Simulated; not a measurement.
# Lattice dynamics of SrCl2 (Fm-3m), part 2 of 2

How does SrCl2 (Fm-3m) vibrate, and is this structure a minimum?

DFT PBE, scalar-relativistic, plane waves, PAW.

So far. Step 3 (Tight relaxation): The forces vanish by symmetry and the pressure is 0.003 GPa, within the tolerances set. The cell now holds 29.09 Å³/atom. The relaxed cell has a = 7.041 Å (conventional setting).

## (4) Linear response at the zone centre

The zone centre is the only wavevector solved here; it holds the modes that light can see, as far as symmetry allows. The response to a homogeneous field gives the Born charges and the dielectric tensor.

Contents of input.yaml:

```yaml
crystal:
  lattice:
    - [0.0, 3.5204798077, 3.5204798077]
    - [3.5204798077, 0.0, 3.5204798077]
    - [3.5204798077, 3.5204798077, 0.0]
  atoms:
    - { symbol: Sr, position: [0.0, 0.0, 0.0] }
    - { symbol: Cl, position: [0.25, 0.25, 0.25] }
    - { symbol: Cl, position: [0.75, 0.75, 0.75] }
kpoints:
  mp_grid: { grid: [6, 6, 6] }
hamiltonian:
  xc: pbe
scf:
  occupations: { method: fixed }
output:
  eigenvalues: true
phonons:
  method: dfpt
  dielectric: true
  rigid_motions: translations
```

Run with:

```bash
dft run input.yaml --threads 4 --pin off --max-ram 7168MiB --backend cpu --events-out ev --progress --plain --runs-dir out
```

Numbers of over 12 decimals in the logs are rounded to 6 here.

The program printed:

```text
[...]
Crystal: 3 atoms, lattice volume = 87.264 Å³
Basis set: ecut = 420 eV, 1687 PW (Γ), exchange–correlation on 72×72×72 points (8 copies of the dense FFT grid, shifted against one another)
Bands: 16, of which v1, the nominal top of the filled ones, is band 12 counted from 1 (11 counted from 0)
Symmetry: 48 space group operations
k-points: 46 of 216 (irreducible under 4 space group operations, time reversal used)
[...]
SCF iter   1: F=—  HF=-5710.730733 eV  |F-HF|=—  |Δ(HF+E_count)|=         —  Δρ=3.72e-4  dr2=9.57e-5  ethr=1.77e-3  ⟨swp⟩=6.7  Hψ=4450  notcnv=0  defer=71
[...]
SCF iter   8: F=-5710.731993 eV  HF=-5710.731993 eV  |F-HF|=2.18e-11  |Δ(HF+E_count)|=  5.09e-11  Δρ=2.26e-7  dr2=3.97e-11  ethr=1.00e-12  ⟨swp⟩=11.0  Hψ=5661  notcnv=0
SCF 1 converged in 8 iterations: F = -5710.731993 eV  dr2 = 3.97e-11
[...]
NSCF: frozen V_eff on 2 k-points
DFPT response loops at Γ: preconditioner auto → none (the input reference at scf.mixing.eps_inf says where Resta's filter doesn't serve); β = 0.50; Broyden in place of MSR1
SCF converged after 8 iterations
Free energy (F): -5710.731993 eV
[...]
Internal energy: -5710.731993 eV  (E = F + TS)
E sigma→0 (E₀):  -5710.731993 eV
Fermi energy:    2.841905 eV
[...]
--- Band table (eV; the first three rows and the last of 46) ---
  k-point 0: bands = [... 8 lower, 0.8172, 2.5182, 2.5182, 2.5182, 8.0784, 8.9515, 8.9515, 11.7690]
  k-point 1: bands = [... 8 lower, 0.9894, 2.2199, 2.3772, 2.3772, 8.6592, 9.1455, 9.1455, 10.7875]
  k-point 2: bands = [... 8 lower, 1.3166, 1.7225, 2.0613, 2.0613, 9.4504, 9.4504, 9.6033, 10.7190]
  k-point 45: bands = [... 8 lower, 1.5944, 1.7093, 2.4555, 2.5408, 9.0794, 9.7804, 10.0971, 10.2526]
--- Phonons (Γ-DFPT): 2 representative perturbations + reference, on 46 of 216 k-points (Σ response iterations 6) ---
  k mesh reduced under 4 symmetry operations, with k and −k counted as one. Each operation leaves every solved perturbation unchanged. A smaller set is not considered because the run solves the response to a homogeneous field
  ASR residual: 4.598e-4 → 0.000e0 eV/Å²; symmetrization residual: 1.177e-6 eV/Å²
  ASR residual per site (eV/Å²): 4.60e-4 2.79e-4 2.79e-4
  Γ frequencies (cm⁻¹): 0.00 0.00 0.00 125.77 125.77 125.77 170.94 170.94 170.94
  ε∞ (high-frequency dielectric tensor):
        2.877802    -0.000000     0.000000
        0.000000     2.877802     0.000000
        0.000000     0.000000     2.877802
  ε⁰ (static dielectric tensor: ions relaxed, cell fixed):
        8.549082    -0.000000     0.000000
       -0.000000     8.549082    -0.000000
        0.000000    -0.000000     8.549082
  ε⁰ − ε∞ (ionic part):
        5.671281    -0.000000     0.000000
       -0.000000     5.671281    -0.000000
        0.000000    -0.000000     5.671281
  softest optical mode at Γ: 125.77 cm⁻¹; the repairs (sum rule, projections) moved no ω² at Γ by more than (1.49 cm⁻¹)²
  Born effective charges Z* (e; rows j = field, columns β = displacement):
    site 0:
         2.49691   -0.00000   -0.00000
         0.00000    2.49691    0.00000
         0.00000   -0.00000    2.49691
    site 1:
        -1.24845    0.00000    0.00000
        -0.00000   -1.24845   -0.00000
         0.00000    0.00000   -1.24845
    site 2:
        -1.24845    0.00000    0.00000
        -0.00000   -1.24845   -0.00000
         0.00000    0.00000   -1.24845
  Z* charge neutrality: 2.651e-5 e pre-enforcement
  k-mesh period / interband length: 29.9 Å / 1.27 Å = 23.56 at k = (0.0000, 0.0000, 0.0000), direct gap 5.560 eV — 14 or more, which is no proof of convergence
  optical modes at Γ without the LO–TO term, one row a degenerate level:
      ω (cm⁻¹)  modes    IR ((D/Å)²/amu)
        125.77      3            11.0109
        170.94      3             0.0000
  optical modes at Γ + LO–TO along q̂ = [1.0000, 0.0000, 0.0000]:
      ω (cm⁻¹)  modes    IR ((D/Å)²/amu)
        125.77      2             7.3406
        170.94      3             0.0000
        216.77      1             3.6703
  optical modes at Γ + LO–TO along q̂ = [0.0000, 1.0000, 0.0000]:
      ω (cm⁻¹)  modes    IR ((D/Å)²/amu)
        125.77      2             7.3406
        170.94      3             0.0000
        216.77      1             3.6703
  optical modes at Γ + LO–TO along q̂ = [0.0000, 0.0000, 1.0000]:
      ω (cm⁻¹)  modes    IR ((D/Å)²/amu)
        125.77      2             7.3406
        170.94      3             0.0000
        216.77      1             3.6703
```

Run time: 8.8 s. Hardware: 4 threads of Arm Neoverse V2, shared host; peak memory 0.57 GiB; 33 s of CPU time.

Numbers from this step:

* sum-rule residual before enforcement: 4.60e-4 eV/Å²
* miss of the charge sum rule: 2.65e-5 e
* point group: m-3m
* highest optical mode at the zone centre (no LO-TO term): 170.9 cm⁻¹
* lowest optical zone-centre mode: 125.8 cm⁻¹
* mean high-frequency dielectric constant: 2.878
* largest Born charge (third of the trace): 2.497 e
* mean static dielectric constant: 8.549
* top of the zone-centre spectrum with the field: 216.8 cm⁻¹

Without the LO-TO term. Patterns of degenerate modes are one choice out of their space. The modes at Γ (shares of kinetic energy by element, %):

| mode | frequency (cm⁻¹) | symmetry | Sr % | Cl % |
| --- | --- | --- | --- | --- |
| 1 | 0.0 | acoustic | 55 | 45 |
| 2 | 0.0 | acoustic | 55 | 45 |
| 3 | 0.0 | acoustic | 55 | 45 |
| 4 | 125.8 | T1u | 45 | 55 |
| 5 | 125.8 | T1u | 45 | 55 |
| 6 | 125.8 | T1u | 45 | 55 |
| 7 | 170.9 | T2g | 0 | 100 |
| 8 | 170.9 | T2g | 0 | 100 |
| 9 | 170.9 | T2g | 0 | 100 |

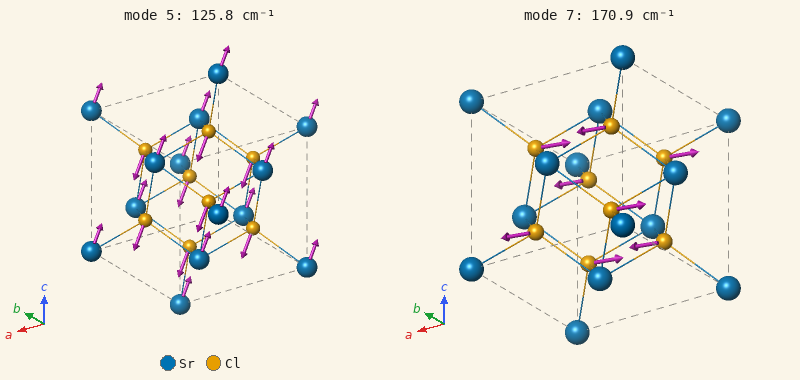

Displacement patterns of modes 5 and 7 at Γ; arrows are exaggerated. Some periodic images of atoms are drawn too.

Optical modes at the zone centre, without and with the macroscopic field of the longitudinal modes; each column is sorted by frequency, so a row need not hold one and the same mode. Modes with and without the field, by row:

| rank among optical modes | no field (cm⁻¹) | q along (1, 0, 0) (cm⁻¹) |
| --- | --- | --- |
| 1 | 125.8 | 125.8 |
| 2 | 125.8 | 125.8 |
| 3 | 125.8 | 170.9 |
| 4 | 170.9 | 170.9 |
| 5 | 170.9 | 170.9 |
| 6 | 170.9 | 216.8 |

Born charge (rows field, columns displacement) (e), principal values of the symmetric part by kind of site:

| atom | atoms with these values | low | middle | high | mean |
| --- | --- | --- | --- | --- | --- |
| Sr1 | 1 | 2.50 | 2.50 | 2.50 | 2.50 |
| Cl2 | 2 | -1.25 | -1.25 | -1.25 | -1.25 |

In full for Cl2:

```
-1.25  0.00  0.00
 0.00 -1.25  0.00
 0.00  0.00 -1.25
```

High-frequency dielectric tensor:

```
2.88 0.00 0.00
0.00 2.88 0.00
0.00 0.00 2.88
```

Static dielectric tensor (ions relaxed, fixed cell):

```
8.55 0.00 0.00
0.00 8.55 0.00
0.00 0.00 8.55
```

Transverse modes. Infrared lines, with heights relative to the strongest:

| position (cm⁻¹) | label | relative intensity |
| --- | --- | --- |
| 126 | T1u | 100 |
| 171 | T2g | 0.0 |

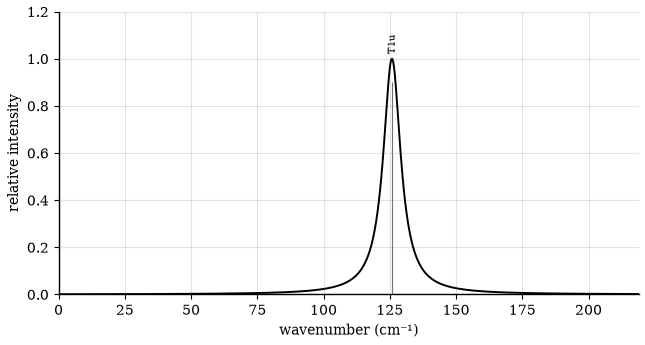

The infrared spectrum, broadened with Lorentzians of width 8 cm⁻¹; bars mark the lines.

Before it was imposed, the acoustic sum rule was missed by 4.6e-4 eV/Å² and the charge sum rule by 2.7e-5 e. Small misses are needed for a sound result but don't prove that mesh and cutoff are converged. The lowest optical mode is real, 126 cm⁻¹.

## (5) Outcome

| Quantity | Value |
| --- | --- |
| space group after relaxation (within 0.01 Å) | Fm-3m |
| volume per atom | 29.1 Å³ |
| gap on the k-mesh | 5.24 eV |
| highest optical mode at the zone centre (no LO-TO term) | 171 cm⁻¹ |
| top of the zone-centre spectrum with the field | 217 cm⁻¹ |
| lowest optical zone-centre mode | 126 cm⁻¹ |
| mean high-frequency dielectric constant | 2.88 |
| mean static dielectric constant | 8.55 |
| largest Born charge (third of the trace) | 2.50 e |
| imaginary modes at Γ (the only wavevector solved) | none |

**Reading.** The structure is stable against zone-centre distortions, since no mode there is imaginary; other wavevectors were not solved, so zone-boundary instabilities are untested. Without the field, the optical modes at Γ span 126 to 171 cm⁻¹. No dispersion was computed. The highest mode in this list at Γ, 170.9 cm⁻¹, is mostly motion of Cl (100 % of the kinetic energy). With the macroscopic field of the longitudinal modes the top of the zone-centre spectrum lies at 217 cm⁻¹, against 171 cm⁻¹ without it. Lattice motion raises the mean dielectric constant from 2.878 to 8.549. The strongest infrared line is at 126 cm⁻¹. These are harmonic frequencies at zero temperature: anharmonic shifts, linewidths and thermal expansion are left out.

[Logs are printed without paths, hosts, clocks, repeated set-up lines and the standing remarks that a program may print on its own settings, such as how far it seeks lower states.]

[Hosts, paths, dates, database ids (printed as entryN), source tags and the programs' standing remarks are cut or masked in the printed files.]
